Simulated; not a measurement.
## Geometry relaxation of ZrPdSe3 (part 1 of 2)

ZrPdSe3 (5 atoms in the cell), computed with DFT PBE, scalar-relativistic, plane waves, PAW, no spin polarisation.

The structure was made by a generator, so it may or may not be a known phase.

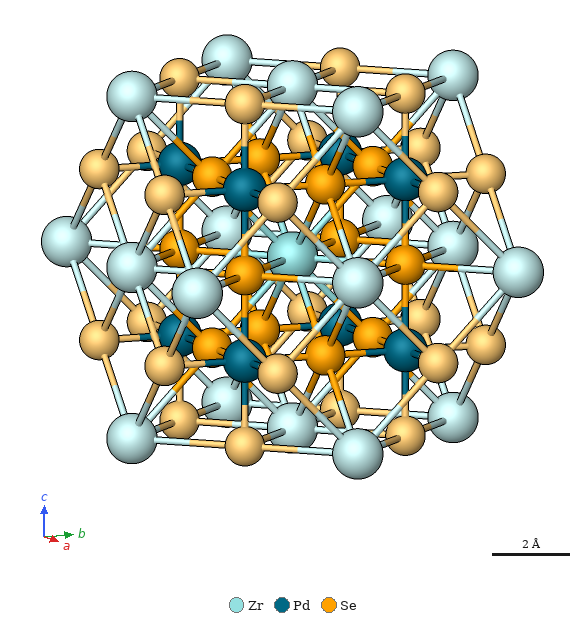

Fig. 1: The starting structure (ball-and-stick view of the cell of the calculation, seen slightly off an axis; neighbours outside the cell are drawn fainter).

**The input**
```yaml
crystal:
  lattice:
    - [4.55219306, 0.0, 0.0]
    - [0.0, 4.55219306, 0.0]
    - [0.0, 0.0, 4.55219306]
  atoms:
    - { symbol: Zr, position: [0.5, 0.5, 0.5] }
    - { symbol: Pd, position: [0.0, 0.0, 0.0] }
    - { symbol: Se, position: [0.5, 0.0, 0.0] }
    - { symbol: Se, position: [0.0, 0.5, 0.0] }
    - { symbol: Se, position: [0.0, 0.0, 0.5] }
basis:
  ecutwfc: 420
kpoints:
  mp_grid: { grid: [4, 4, 4] }
hamiltonian:
  xc: pbe
scf:
  occupations: { method: gaussian, width: 0.1 }
  lower_state_search: "off"
output:
  forces: true
  stress: true
  eigenvalues: true
relax:
  adjacent_minimum: "off"
  f_tol: 0.04
  max_steps: 70
  cell: { stress_tol: 0.4 }
```

Command:
```bash
dft run input.yaml --threads 1 --pin off --max-ram 2560MiB --backend cpu --events-out ev --progress --plain --runs-dir out
```

**What the program printed**
```
Engine: dft, aarch64-unknown-linux-gnu
Pseudopotentials: kind: paw
Pseudopotential: Zr, paw, valence charge 12, recommended cutoff 420 eV (normal), Zr.paw
Pseudopotential: Pd, paw, valence charge 18, recommended cutoff 420 eV (normal), Pd.paw
Pseudopotential: Se, paw, valence charge 16, recommended cutoff 420 eV (normal), Se.paw
Functional definition: PBE
  parameter kappa = 0.804
  parameter beta = 0.06672455060314922
  exchange = pbe_x(kappa = kappa, mu = beta*pi^2/3)
  correlation = pbe_c(beta = beta)
Crystal: 5 atoms, lattice volume = 94.333 Å³
Basis set: ecut = 420 eV, 1839 PW (Γ), exchange–correlation on 64×64×64 points (8 copies of the dense FFT grid, shifted against one another)
Bands: 47, of which v1, the nominal top of the filled ones, is band 39 counted from 1 (38 counted from 0)
Symmetry: 48 space group operations
Space group: Pm-3m (ITA 221), of the structure as read, at distance tolerance 4.6e-5 Å
k-points: 10 of 64
Non-local potential: Zr, projectors of the file, l = 0: 3, l = 1: 2, l = 2: 2, l = 3: 2
Non-local potential: Pd, projectors of the file, l = 0: 2, l = 1: 2, l = 2: 2, l = 3: 1
Non-local potential: Se, projectors of the file, l = 0: 2, l = 1: 2, l = 2: 3, l = 3: 1
PAW form: soft (Blöchl's): semilocal exchange-correlation on the pseudo side does not see the compensation charge
PAW one-centre angular grid: Zr, 590 points (default); XC on 64 Gauss nodes
PAW one-centre angular grid: Pd, 590 points (default); XC on 64 Gauss nodes
PAW one-centre angular grid: Se, 590 points (default); XC on 64 Gauss nodes
Initial density: superposition of atomic densities (neutral atoms: chi_scale 0, normalization atom), corrected by the library's trained network
Initial wavefunctions: pseudopotential atomic-orbital guess
Functional: x = pbe(κ = 0.804, μ = 0.2195149727645171), c = pbe(β = 0.06672455060314922)
SCF iter   1: F=—  HF=-27562.517279 eV  |F-HF|=—  |Δ(HF+E_count)|=         —  Δρ=3.86e-3  dr2=3.21e-2  ethr=1.77e-3  ⟨swp⟩=5.5  Hψ=1667  notcnv=0
preconditioner: auto → Resta (q_TF=auto, 2.643 Å⁻¹)  ε∞=7.9  [insulator: Δε(μ)=0.166 eV  Ē_g=8.230 eV  σ=0.100 eV  W_gap=0.70  n_scr=26 (ndim 8)  ℏωp=21.6 eV  f_vac=0.000  D(μ)=3.22/eV (n_scr^D=26)  ε∞_Penn≈7.9]
SCF iter   2: F=—  HF=-27562.515890 eV  |F-HF|=—  |Δ(HF+E_count)|=   1.39e-3  Δρ=2.24e-3  dr2=1.06e-2  ethr=4.11e-5  ⟨swp⟩=1.2  Hψ=552  notcnv=0
SCF iter   3: F=—  HF=-27562.514749 eV  |F-HF|=—  |Δ(HF+E_count)|=   1.14e-3  Δρ=3.66e-4  dr2=1.98e-4  ethr=1.36e-5  ⟨swp⟩=1.8  Hψ=483  notcnv=0
SCF iter   4: F=—  HF=-27562.514746 eV  |F-HF|=—  |Δ(HF+E_count)|=   2.28e-6  Δρ=1.15e-4  dr2=9.15e-6  ethr=2.54e-7  ⟨swp⟩=2.6  Hψ=803  notcnv=0
SCF iter   5: F=—  HF=-27562.514688 eV  |F-HF|=—  |Δ(HF+E_count)|=   5.79e-5  Δρ=3.62e-5  dr2=1.40e-6  ethr=1.17e-8  ⟨swp⟩=2.0  Hψ=835  notcnv=0
SCF iter   6: F=—  HF=-27562.514689 eV  |F-HF|=—  |Δ(HF+E_count)|=   3.92e-7  Δρ=1.59e-5  dr2=2.35e-7  ethr=1.80e-9  ⟨swp⟩=2.0  Hψ=799  notcnv=0
SCF iter   7: F=-27562.514689 eV  HF=-27562.514689 eV  |F-HF|=5.13e-9  |Δ(HF+E_count)|=   1.31e-7  Δρ=3.81e-6  dr2=2.11e-8  ethr=1.28e-10  ⟨swp⟩=7.4  Hψ=1932  notcnv=0
SCF 1 converged in 7 iterations: F = -27562.514689 eV  dr2 = 2.11e-8
  greatest PAW one-centre occupation: 1.000 electrons in one spin orbital (limit 2), on the Se atom at site 2 (counted from 0), in its partial waves of l = 2
relax step   1: F+E_penalty+E_count = -27562.51468900 eV  Δ(F+E_penalty+E_count) = +0.000e0 eV  max|allowed force component| = 2.238e-29 eV/Å  Δτ_max = 0.0000 Å  P = +25.423 GPa  Ω = 94.333 Å³  (7 SCF iters, dr2 threshold 1.00e-7 eV, accepted)
Crystal: 5 atoms, lattice volume = 108.812 Å³
Basis set: ecut = 420 eV, 2103 PW (Γ), exchange–correlation on 64×64×64 points (8 copies of the dense FFT grid, shifted against one another)
Initial density: handed on by an earlier stage of this run
Initial wavefunctions: those handed on with the density
iter 1 solved again at ethr=2.50e-3 eV; its pass at ethr=3.10e-3 eV (dr2=1.95e0 eV) is discarded
SCF iter   1: F=—  HF=-27564.030791 eV  |F-HF|=—  |Δ(HF+E_count)|=         —  Δρ=2.25e-2  dr2=1.95e0  ethr=2.50e-3  ⟨swp⟩=1.0  Hψ=2461  notcnv=0
preconditioner: auto → Kerker (q_TF=auto, 2.581 Å⁻¹)  [metal: Δε(μ)=0.011 eV  Ē_g=7.719 eV  σ=0.100 eV  W_gap=0.06  n_scr=26 (ndim 8)  ℏωp=20.1 eV  f_vac=0.000  D(μ)=7.05/eV (n_scr^D=80)]
SCF iter   2: F=—  HF=-27563.892408 eV  |F-HF|=—  |Δ(HF+E_count)|=   1.38e-1  Δρ=1.40e-2  dr2=8.67e-1  ethr=2.50e-3  ⟨swp⟩=1.0  Hψ=470  notcnv=0
SCF iter   3: F=—  HF=-27563.764619 eV  |F-HF|=—  |Δ(HF+E_count)|=   1.28e-1  Δρ=3.75e-3  dr2=5.76e-2  ethr=1.11e-3  ⟨swp⟩=2.0  Hψ=565  notcnv=0  defer=5
SCF iter   4: F=—  HF=-27563.757580 eV  |F-HF|=—  |Δ(HF+E_count)|=   7.04e-3  Δρ=1.65e-3  dr2=3.45e-3  ethr=7.39e-5  ⟨swp⟩=2.5  Hψ=804  notcnv=0  defer=5
SCF iter   5: F=—  HF=-27563.756796 eV  |F-HF|=—  |Δ(HF+E_count)|=   7.84e-4  Δρ=4.34e-4  dr2=3.88e-4  ethr=4.42e-6  ⟨swp⟩=2.0  Hψ=817  notcnv=0  defer=5
SCF iter   6: F=—  HF=-27563.756381 eV  |F-HF|=—  |Δ(HF+E_count)|=   4.15e-4  Δρ=3.46e-4  dr2=3.19e-4  ethr=4.97e-7  ⟨swp⟩=2.0  Hψ=810  notcnv=0  defer=5
SCF iter   7: F=—  HF=-27563.756272 eV  |F-HF|=—  |Δ(HF+E_count)|=   1.09e-4  Δρ=2.12e-4  dr2=1.36e-4  ethr=4.08e-7  ⟨swp⟩=2.0  Hψ=567  notcnv=0  defer=5
SCF iter   8: F=—  HF=-27563.756260 eV  |F-HF|=—  |Δ(HF+E_count)|=   1.24e-5  Δρ=7.16e-5  dr2=1.22e-5  ethr=1.75e-7  ⟨swp⟩=1.3  Hψ=466  notcnv=0  defer=5
SCF iter   9: F=-27563.756258 eV  HF=-27563.756258 eV  |F-HF|=2.69e-7  |Δ(HF+E_count)|=   1.34e-6  Δρ=9.75e-6  dr2=1.55e-7  ethr=6.41e-10  ⟨swp⟩=8.4  Hψ=2644  notcnv=0
SCF 2 converged in 9 iterations: F = -27563.756258 eV  dr2 = 1.55e-7
  greatest PAW one-centre occupation: 1.000 electrons in one spin orbital (limit 2), on the Se atom at site 3 (counted from 0), in its partial waves of l = 2
relax step   2: F+E_penalty+E_count = -27563.75625801 eV  Δ(F+E_penalty+E_count) = -1.242e0 eV  max|allowed force component| = 6.390e-30 eV/Å  Δτ_max = 0.0000 Å  P = +4.632 GPa  Ω = 108.812 Å³  energy of the carried Pulay correction = -3.068e-3 eV  (9 SCF iters, dr2 threshold 5.00e-7 eV, accepted)
Crystal: 5 atoms, lattice volume = 112.660 Å³
Basis set: ecut = 420 eV, 2205 PW (Γ), exchange–correlation on 64×64×64 points (8 copies of the dense FFT grid, shifted against one another)
iter 1 solved again at ethr=1.50e-4 eV; its pass at ethr=3.10e-3 eV (dr2=1.17e-1 eV) is discarded
SCF iter   1: F=—  HF=-27563.839669 eV  |F-HF|=—  |Δ(HF+E_count)|=         —  Δρ=5.50e-3  dr2=1.18e-1  ethr=1.50e-4  ⟨swp⟩=1.1  Hψ=2266  notcnv=0
preconditioner: auto → Kerker (q_TF=auto, 2.566 Å⁻¹)  [metal: Δε(μ)=0.095 eV  Ē_g=7.144 eV  σ=0.100 eV  W_gap=0.48  n_scr=26 (ndim 8)  ℏωp=19.8 eV  f_vac=0.000  D(μ)=5.42/eV (n_scr^D=56)]
SCF iter   2: F=—  HF=-27563.829998 eV  |F-HF|=—  |Δ(HF+E_count)|=   9.67e-3  Δρ=2.97e-3  dr2=4.11e-2  ethr=1.50e-4  ⟨swp⟩=1.0  Hψ=470  notcnv=0
SCF iter   3: F=—  HF=-27563.824933 eV  |F-HF|=—  |Δ(HF+E_count)|=   5.07e-3  Δρ=6.64e-4  dr2=1.30e-3  ethr=5.27e-5  ⟨swp⟩=1.6  Hψ=568  notcnv=0
SCF iter   4: F=—  HF=-27563.824483 eV  |F-HF|=—  |Δ(HF+E_count)|=   4.49e-4  Δρ=4.28e-4  dr2=3.46e-4  ethr=1.66e-6  ⟨swp⟩=2.0  Hψ=849  notcnv=0
SCF iter   5: F=—  HF=-27563.824312 eV  |F-HF|=—  |Δ(HF+E_count)|=   1.71e-4  Δρ=1.45e-4  dr2=7.30e-5  ethr=4.44e-7  ⟨swp⟩=2.6  Hψ=830  notcnv=0
SCF iter   6: F=—  HF=-27563.824290 eV  |F-HF|=—  |Δ(HF+E_count)|=   2.19e-5  Δρ=4.76e-5  dr2=3.77e-6  ethr=9.37e-8  ⟨swp⟩=2.1  Hψ=685  notcnv=0
SCF iter   7: F=-27563.824290 eV  HF=-27563.824290 eV  |F-HF|=1.60e-7  |Δ(HF+E_count)|=   2.47e-7  Δρ=1.46e-5  dr2=4.20e-7  ethr=6.41e-10  ⟨swp⟩=7.9  Hψ=2419  notcnv=0
SCF 3 converged in 7 iterations: F = -27563.824290 eV  dr2 = 4.20e-7
relax step   3: F+E_penalty+E_count = -27563.82428981 eV  Δ(F+E_penalty+E_count) = -6.803e-2 eV  max|allowed force component| = 3.524e-30 eV/Å  Δτ_max = 0.0000 Å  P = +1.203 GPa  Ω = 112.660 Å³  energy of the carried Pulay correction = -3.812e-3 eV  (7 SCF iters, dr2 threshold 5.00e-7 eV, accepted)
Crystal: 5 atoms, lattice volume = 114.259 Å³
iter 1 solved again at ethr=2.61e-5 eV; its pass at ethr=3.10e-3 eV (dr2=2.04e-2 eV) is discarded
SCF iter   1: F=—  HF=-27563.832173 eV  |F-HF|=—  |Δ(HF+E_count)|=         —  Δρ=2.27e-3  dr2=2.04e-2  ethr=2.61e-5  ⟨swp⟩=1.1  Hψ=1974  notcnv=0
preconditioner: auto → Kerker (q_TF=auto, 2.560 Å⁻¹)  [metal: Δε(μ)=0.092 eV  Ē_g=7.002 eV  σ=0.100 eV  W_gap=0.47  n_scr=26 (ndim 8)  ℏωp=19.7 eV  f_vac=0.000  D(μ)=5.77/eV (n_scr^D=56)]
SCF iter   2: F=—  HF=-27563.830653 eV  |F-HF|=—  |Δ(HF+E_count)|=   1.52e-3  Δρ=1.22e-3  dr2=7.05e-3  ethr=2.61e-5  ⟨swp⟩=1.0  Hψ=470  notcnv=0
SCF iter   3: F=—  HF=-27563.829898 eV  |F-HF|=—  |Δ(HF+E_count)|=   7.55e-4  Δρ=3.00e-4  dr2=3.84e-4  ethr=9.03e-6  ⟨swp⟩=2.0  Hψ=683  notcnv=0
SCF iter   4: F=—  HF=-27563.829711 eV  |F-HF|=—  |Δ(HF+E_count)|=   1.86e-4  Δρ=1.92e-4  dr2=6.58e-5  ethr=4.92e-7  ⟨swp⟩=2.0  Hψ=800  notcnv=0
SCF iter   5: F=—  HF=-27563.829692 eV  |F-HF|=—  |Δ(HF+E_count)|=   1.90e-5  Δρ=5.55e-5  dr2=1.11e-5  ethr=8.43e-8  ⟨swp⟩=2.0  Hψ=818  notcnv=0
SCF iter   6: F=—  HF=-27563.829688 eV  |F-HF|=—  |Δ(HF+E_count)|=   4.53e-6  Δρ=2.83e-5  dr2=2.02e-6  ethr=1.42e-8  ⟨swp⟩=2.0  Hψ=818  notcnv=0
SCF iter   7: F=-27563.829687 eV  HF=-27563.829687 eV  |F-HF|=2.81e-8  |Δ(HF+E_count)|=   5.36e-7  Δρ=6.93e-6  dr2=7.97e-8  ethr=6.41e-10  ⟨swp⟩=7.1  Hψ=2106  notcnv=0
SCF 4 converged in 7 iterations: F = -27563.829687 eV  dr2 = 7.97e-8
relax step   4: F+E_penalty+E_count = -27563.82968740 eV  Δ(F+E_penalty+E_count) = -5.398e-3 eV  max|allowed force component| = 5.708e-30 eV/Å  Δτ_max = 0.0000 Å  P = -0.045 GPa  Ω = 114.259 Å³  energy of the carried Pulay correction = -4.113e-3 eV  (7 SCF iters, dr2 threshold 5.00e-7 eV, accepted)
Basis set: ecut = 420 eV, 2205 PW (Γ), exchange–correlation on 72×72×72 points (8 copies of the dense FFT grid, shifted against one another)
Initial wavefunctions: pseudopotential atomic-orbital guess (no wavefunctions were taken with the density)
iter 1 solved again at ethr=1.57e-7 eV; its pass at ethr=3.10e-3 eV (dr2=1.23e-4 eV) is discarded
SCF iter   1: F=—  HF=-27563.820189 eV  |F-HF|=—  |Δ(HF+E_count)|=         —  Δρ=1.38e-3  dr2=6.19e-5  ethr=1.57e-7  ⟨swp⟩=3.0  Hψ=2699  notcnv=0
preconditioner: auto → Kerker (q_TF=auto, 2.560 Å⁻¹)  [metal: Δε(μ)=0.087 eV  Ē_g=6.968 eV  σ=0.100 eV  W_gap=0.45  n_scr=26 (ndim 8)  ℏωp=19.7 eV  f_vac=0.000  D(μ)=5.86/eV (n_scr^D=56)]
SCF iter   2: F=—  HF=-27563.830505 eV  |F-HF|=—  |Δ(HF+E_count)|=   1.03e-2  Δρ=7.02e-4  dr2=1.37e-5  ethr=7.94e-8  ⟨swp⟩=2.0  Hψ=607  notcnv=0
SCF iter   3: F=—  HF=-27563.833962 eV  |F-HF|=—  |Δ(HF+E_count)|=   3.46e-3  Δρ=7.40e-5  dr2=2.39e-7  ethr=1.76e-8  ⟨swp⟩=2.0  Hψ=606  notcnv=0
SCF iter   4: F=—  HF=-27563.833994 eV  |F-HF|=—  |Δ(HF+E_count)|=   3.19e-5  Δρ=3.75e-6  dr2=1.62e-8  ethr=3.06e-10  ⟨swp⟩=2.0  Hψ=859  notcnv=0
SCF iter   5: F=—  HF=-27563.833994 eV  |F-HF|=—  |Δ(HF+E_count)|=   2.58e-9  Δρ=1.95e-6  dr2=5.13e-9  ethr=2.08e-11  ⟨swp⟩=2.0  Hψ=808  notcnv=0
SCF iter   6: F=-27563.833994 eV  HF=-27563.833994 eV  |F-HF|=3.06e-10  |Δ(HF+E_count)|=   2.87e-9  Δρ=6.69e-7  dr2=1.20e-9  ethr=4.10e-12  ⟨swp⟩=4.0  Hψ=1411  notcnv=0
SCF 5 converged in 6 iterations: F = -27563.833994 eV  dr2 = 1.20e-9
relax step   5: F+E_penalty+E_count = -27563.83399367 eV  Δ(F+E_penalty+E_count) = -4.306e-3 eV  max|allowed force component| = 1.033e-29 eV/Å  Δτ_max = 0.0000 Å  P = +0.008 GPa  Ω = 114.259 Å³  stress off target by 7.78e-3 GPa  SCF on the basis re-selected at this cell (its energy is not comparable with the rows above)  (6 SCF iters)
```

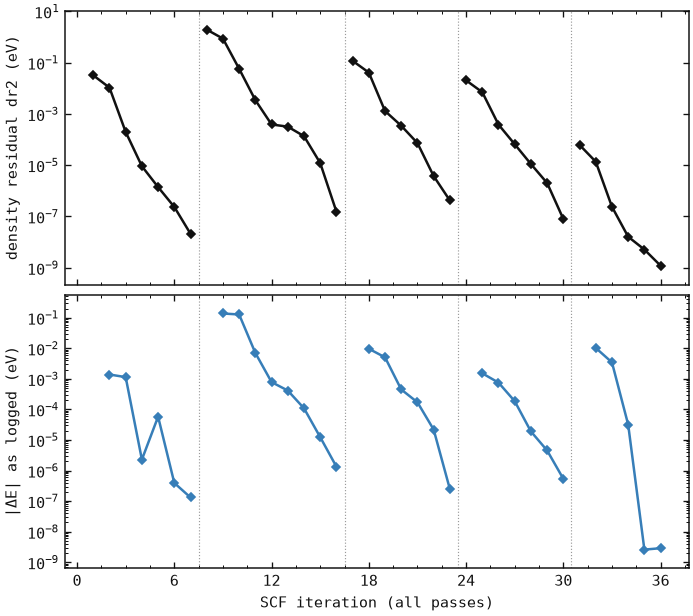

Fig. 2: Convergence of the self-consistent field: density residual dr2 and size of the energy change against the SCF iteration. The dotted lines part the SCF passes of the relaxation: geometry steps, rejected trials and re-solves on a re-selected basis. The 5 passes take 6 to 9 iterations each, 36 in all.

Timing: the PBE cell relaxation behind this (5 atoms in its input) took 17 s on one thread of Arm Neoverse V1, with a peak memory of 0.41 GiB. The host was shared, and the program was a development build.
